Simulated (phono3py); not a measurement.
# MoTe₂: how well the lattice conducts heat

MoTe₂ in the hexagonal space group P6₃/mmc, with a = 3.557 Å and c = 15.342 Å. PBE force constants from the unnamed code, conductivity by phono3py; third-order terms from a 4 × 4 × 1 supercell, between atoms up to 5.2 Å apart, 17 × 17 × 3 phonon wavevectors.

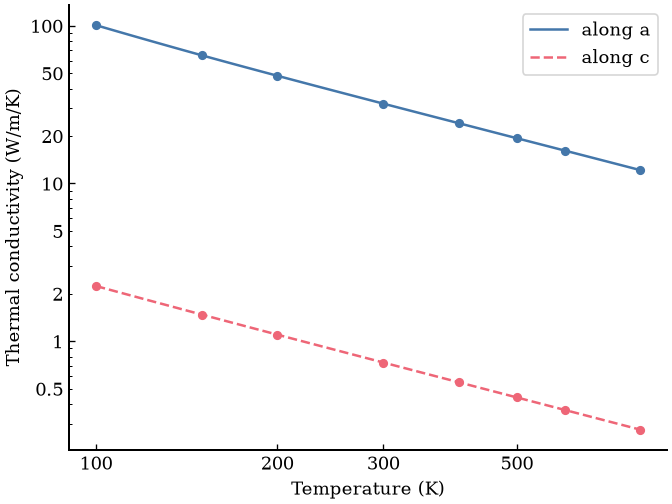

At 300 K the lattice conducts 32 W/m/K along a and 0.73 W/m/K along c. From 300 K up the conductivity along a falls as T to the power −0.99, close to the 1/T that scattering between three phonons gives. Three-phonon scattering and scattering by natural isotopes are included in the relaxation-time approximation, which counts normal processes as resistive and so tends to lie low. Four-phonon processes, which would lower the values, aren't included, nor are surfaces and defects, which limit real samples at low temperature.

Its layers are held together partly by dispersion forces, which PBE leaves out, so spacings and soft modes between them are uncertain. Along one cell axis the force constants reach over a single cell, so the dispersion in that direction is only rough.

Unless a measurement is named, the values are calculated.

The run (phono3py, three-phonon scattering from given force constants, PBE, Te2Mo, 6 atoms in the unit cell, supercell 4×4×1, third-order supercell 4×4×1, dense mesh 17×17×3) took 17 s on 8 threads of Intel Xeon at 2.70GHz, shared host. The earlier runs whose files it reads are not counted.
